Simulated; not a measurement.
# The substitutional impurity Na_Zn in ZnS (F-43m) at charge −1, part 2 of 2

How does the lattice of ZnS (F-43m) respond to Na_Zn at charge −1, and which states lie at the filling edge? The model is a cell of 54 host atoms with 1 Zn taken out and 1 Na put in.

Plane-wave PAW DFT, r2SCAN; relaxation and single points of a defect supercell at fixed charge in a uniform background.

So far: The starting structure; Geometry, r2SCAN.

## (3) Levels and charges at this geometry

Level of this step: plane-wave PAW DFT, r2SCAN; single point of a charged defect supercell on the structure relaxed with r2SCAN; PAW set soft_1.

Defect states can disperse in a cell of this size, so the energy is taken again at a 2×2×2 shifted mesh, on the relaxed structure. This run also reports how far each state near the gap is spread.

The sampling is now a 2×2×2 shifted mesh.

Contents of qm1.point/input.yaml:

```yaml
crystal:
  checkpoint: "../qm1.relax.run"
  host: checkpoint
total_charge: -1
basis:
  ecutwfc: 500
  xc_grid: 2
hamiltonian:
  xc: r2scan
  pseudopotentials: { kind: paw, paw: { folder: soft_1 } }
kpoints:
  mp_grid: { grid: [2, 2, 2], shift: [0.5, 0.5, 0.5] }
scf:
  occupations: { method: fermi_dirac, width: 0.01 }
  max_iter: 60
output:
  forces: true
  eigenvalues: true
  charged_corrections:
    epsilon: 6.09
    static_epsilon: 9.21
    defect_position: [0.666667, 0.333333, 0.666667]
  eigenstates: { localisation: true }
  populations: true
  band_densities: [{ bands: [v1, v1] }, { bands: [c1, c1] }]
  write_density: true
  write_potential: true
  volumetric_format: npy
  elf: true
checkpoint:
  read: "../qm1.relax.run"
  write: "../qm1.point.run"
  compress: false
  write_wavefunctions: false
  write_every: 100000
```

On the command line:

```bash
dft run input.yaml --threads 4 --pin off --max-ram 15073MiB --backend cpu --events-out ev --progress --plain --runs-dir out
```

Numbers of over 12 decimals in the logs are rounded to 6 here.

Log:

```text
[...]
crystal.checkpoint: the structure is that of <dir>, a `relax` run, at its step 6: its result, under r2scan at a charge of -1 e; 54 atoms read, 0 with a starting moment; crystal.structure_sha256 for this input is
[...]
Crystal: 54 atoms, lattice volume = 1057.178 Å³
Basis set: ecut = 500 eV, 26813 PW (Γ), exchange–correlation on 180×180×180 points (8 copies of the dense FFT grid, shifted against one another)
Bands: 296, of which v1, the nominal top of the filled ones, is band 242 counted from 1 (241 counted from 0)
Symmetry: 1 space group operations
[...]
k-points: 4 of 8 (time reversal used)
[...]
Stability of the state it starts from, as read at its close in the unpolarized treatment: not read negative (Ritz values of 1 − χ₀K, real part plus size of imaginary part, from 0.99 to 1.1, by its mixing steps under no symmetry)
[...]
SCF iter   8: F=-112459.081543 eV  HF=-112459.081543 eV  |F-HF|=6.08e-8  |Δ(HF+E_count)|=   2.13e-8  Δρ=2.69e-6  dr2=4.27e-8  dr2_τ=5.98e-10  ethr=2.07e-11  ⟨swp⟩=25.5  Hψ=12198  notcnv=0
SCF 1 converged in 8 iterations: F = -112459.081543 eV  dr2 = 4.27e-8
[...]
SCF converged after 8 iterations
Free energy (F): -112459.081543 eV
[...]
Internal energy: -112459.081543 eV  (E = F + TS)
E sigma→0 (E₀):  -112459.081543 eV
Fermi energy:    7.121413 eV
[...]
--- Forces (eV/Å), atoms counted from 1 ---
  atom   1  Zn     0.02577261     0.02754462     0.02506011
  atom   2  S     -0.02842415     0.00008132    -0.02333932
  [... 8 atoms left out ...]
  atom  11  Zn     0.02704985     0.02042483     0.02290188
  [... 10 atoms left out ...]
  atom  22  S      0.04127729     0.03613887     0.04107775
  [... 1 atom left out ...]
  atom  24  S     -0.03566773    -0.04190070     0.02337954
  [... 3 atoms left out ...]
  atom  28  S     -0.03847849     0.02535330    -0.03198116
  atom  29  Zn     0.03926915     0.02017545     0.01807858
  [... 10 atoms left out ...]
  atom  40  S      0.02340617    -0.03337595    -0.04127707
  [... 4 atoms left out ...]
  atom  45  Zn     0.02003672     0.02051739     0.03937810
  [... 1 atom left out ...]
  atom  47  Na    -0.01075487    -0.01216834    -0.01192961
  [... 3 atoms left out ...]
  atom  51  Zn     0.01171060     0.02573121     0.02894895
  [... 1 atom left out ...]
  atom  53  Zn     0.02283125     0.02334853     0.02196756
  [... 1 atom left out ...]
  max |Σ_I F_I| component: 2.56e-3 eV/Å
--- Charged-cell corrections in eV (Makov–Payne, q = -1.000 e, ε = 6.090 of the electrons, 9.210 with the ions) ---
[...]
E_corr1          = +0.335193  (monopole, q²α_M/2εL)
  F Makov-Payne    = n/a  (the rows are of the electrons' constant alone; dft place-levels tells what screens the charge)
[...]
--- Band table (eV) ---
[...]
[... further k-points left out ...]
--- Löwdin populations: 54 sites ---
  site symbol       q [e]
     0     Zn     10.6799
     1      S      7.1419
  [... 8 atoms left out ...]
    10     Zn     10.6728
  [... 10 atoms left out ...]
    21      S      7.1728
  [... 1 atom left out ...]
    23      S      7.1736
  [... 3 atoms left out ...]
    27      S      7.1736
    28     Zn     10.6724
  [... 10 atoms left out ...]
    39      S      7.1737
  [... 4 atoms left out ...]
    44     Zn     10.6724
  [... 1 atom left out ...]
    46     Na      8.4055
  [... 3 atoms left out ...]
    50     Zn     10.6720
  [... 1 atom left out ...]
    52     Zn     10.6728
  [... 1 atom left out ...]
  spilling = 0.010445 (of n_electrons = 484.000000)
--- Band densities, each state counted as filled ---
  window                                       electrons  max residual (eV)  cut levels
  bands: [v1, v1]                               2.000000             2.2e-9           1
  bands: [c1, c1]                               2.000000             2.2e-4           0
```

Wall time 3.3 min (4 threads of Arm Neoverse V1, shared host); peak memory 7.1 GiB; 13 min of CPU time.

Under r2SCAN at a 2×2×2 shifted mesh the largest force component on this structure is 0.04 eV/Å.

From eigenstates.tsv, first k-point; energies on the run's zero. The participation number counts the atoms that a state is spread over, of 54; bands count from 0.

```csv
spin,band,energy (eV),occupation,participation,largest share on,share
both,236,4.946,2.00,30.8,S22,0.06
both,237,5.170,2.00,26.1,S24,0.12
both,238,5.170,2.00,26.1,S40,0.11
both,239,5.229,2.00,7.8,S22,0.32
both,240,5.561,2.00,18.6,S24,0.17
both,241,5.561,2.00,18.6,S40,0.13
both,242,8.675,0.00,50.4,Zn1,0.03
both,243,9.373,0.00,44.7,Zn33,0.03
both,244,9.569,0.00,38.6,Zn21,0.07
both,245,9.692,0.00,50.3,Zn19,0.03
both,246,9.693,0.00,50.3,Zn23,0.03
```

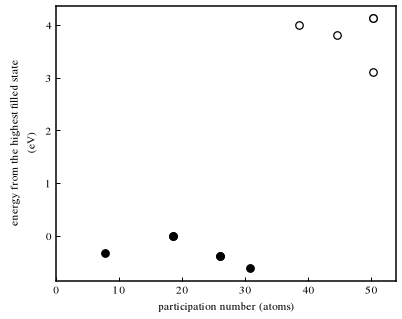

States next to the filling edge at the first k-point: energy against spread. Filled marks are occupied, open marks empty.

Under r2SCAN at the first k-point of a 2×2×2 shifted mesh, the highest filled state is spread over 19 of 54 atoms, and the lowest empty one, 3.11 eV above it, is spread over 50 of 54 atoms.

Löwdin populations of the atoms near the centre, and their excess over far atoms of the same element, which can also hold differences between inequivalent host sites (the log counts sites from 0):

| atom | distance from the centre (Å) | electrons | excess |
| --- | --- | --- | --- |
| Na47 | 0.02 | 8.406 | - |
| S22 | 2.52 | 7.173 | 0.030 |
| S28 | 2.53 | 7.174 | 0.030 |
| S40 | 2.53 | 7.174 | 0.030 |
| S24 | 2.54 | 7.174 | 0.030 |
| Zn53 | 3.82 | 10.673 | -0.006 |
| Zn45 | 3.82 | 10.672 | -0.007 |
| Zn29 | 3.82 | 10.672 | -0.007 |

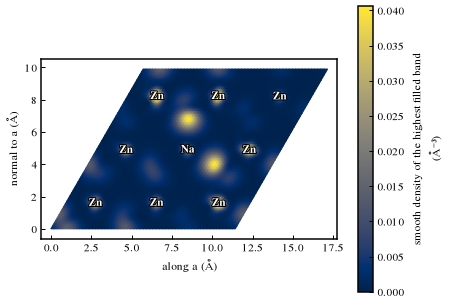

Smooth density of the highest filled band in the ac plane at fractional y = 0.333, through the centre, with atoms of Zn and Na within 0.45 Å of it.

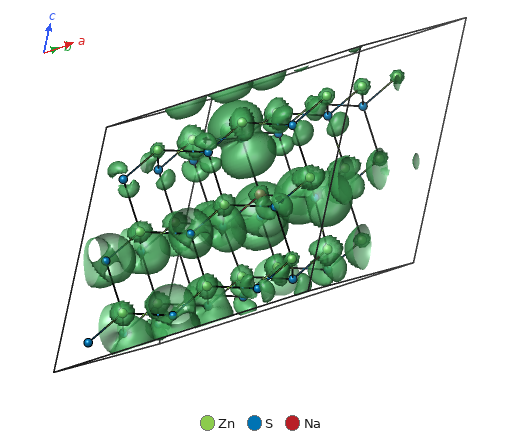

Surface of smooth density of the highest filled band = 0.0045 Å⁻³, which holds about 70 % of the integral of its size.

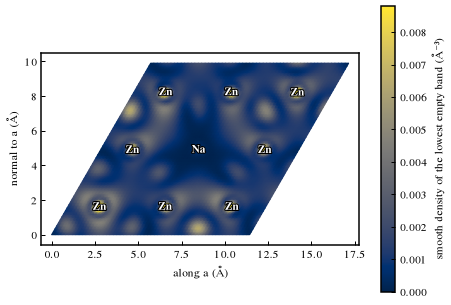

Smooth density of the lowest empty band in the ac plane at fractional y = 0.333, through the centre, with atoms of Zn and Na within 0.45 Å of it.

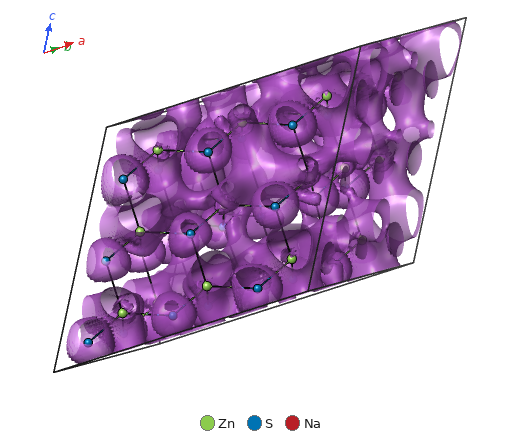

Surface of smooth density of the lowest empty band = 0.0018 Å⁻³, which holds about 70 % of the integral of its size.

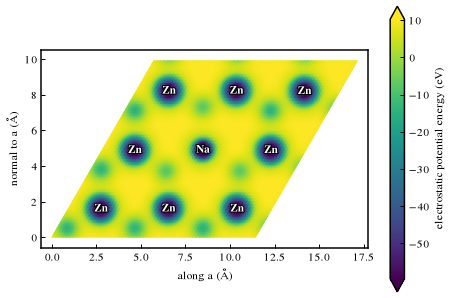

Electrostatic potential energy in the ac plane at fractional y = 0.333, through the centre, with atoms of Zn and Na within 0.45 Å of it. With pseudopotentials it is smooth inside the atoms' cores, unlike the true potential.

From the caveats of place-levels on the r2SCAN run of this state at a 2×2×2 shifted mesh, each cut to its opening words:

- charge −1: it parts from the run at its places by a charge that spreads by about 2.5 Å along one vector (1.6 Å or more is wide), by its potential at epsilon 6.09, taken [...]
- charge −1: its alignment with the host at atomic sites is doubtful: the mean over the far sites moves by +0.1292 eV from their farther parts to their nearer, more than [...]

## (4) What came out

```yaml
charge: −1
total_moment: none, the run has no spin polarisation
energy_gained_in_the_first_finished_relaxation_of_this_state_as_set_up: 1.29 eV, from the randomly displaced start
largest_displacement_from_the_ideal_sites: 0.20 Å
neighbours_of_na47: S 2.53, S 2.53, S 2.53, S 2.53, Zn 3.80, Zn 3.80, Zn 3.80, Zn 3.82, Zn 3.82, Zn 3.82, Zn 3.82, Zn 3.82, Zn 3.82, Zn 3.83 Å
move_of_na47_off_its_site: 0.02 Å
highest_filled_state_at_the_first_k_point: spread over 19 of 54 atoms
lowest_empty_state_at_the_first_k_point: 3.11 eV above it, spread over 50 of 54 atoms
```

**Reading.** At charge −1 the cell relaxes by 1.29 eV from its start (a figure that depends in part on that start) in its first finished relaxation; after the last one (r2SCAN) atoms stand up to 0.20 Å from the ideal sites; at the first k-point the highest filled state is spread over 19 of 54 atoms and the lowest empty one lies 3.11 eV above it. place-levels (r2SCAN) holds charge −1 at 0 μB, and puts (0/−1) at 0.17 eV above the valence top, with a gap of 2.70 eV. The energy fell by 1.292 eV from the randomly displaced start; against the sites as typed, S40 ends farthest off, by 0.20 Å, once the mean shift is taken out. Against a neutral run at the same places, place-levels reads the difference in charge as wide (2.49 Å where it is widest against the cell, wide from 1.62 Å); the carrier so read can be that of either run. Limits: r2SCAN makes the gap too small and tends to spread out bound carriers.

[Logs are printed without paths, hosts, clocks, repeated set-up lines and the standing remarks that a program may print on its own settings, such as how far it seeks lower states.]

[Hosts, paths, dates, database ids (printed as entryN), source tags and the programs' standing remarks are cut or masked in the printed files.]

[A defect's name tells the site on which it was built; relaxed atoms can leave that site.]

[For some hosts the program warned that the k-mesh of the response run may be too coarse for force constants and the static dielectric constant; such warnings are not shown here.]
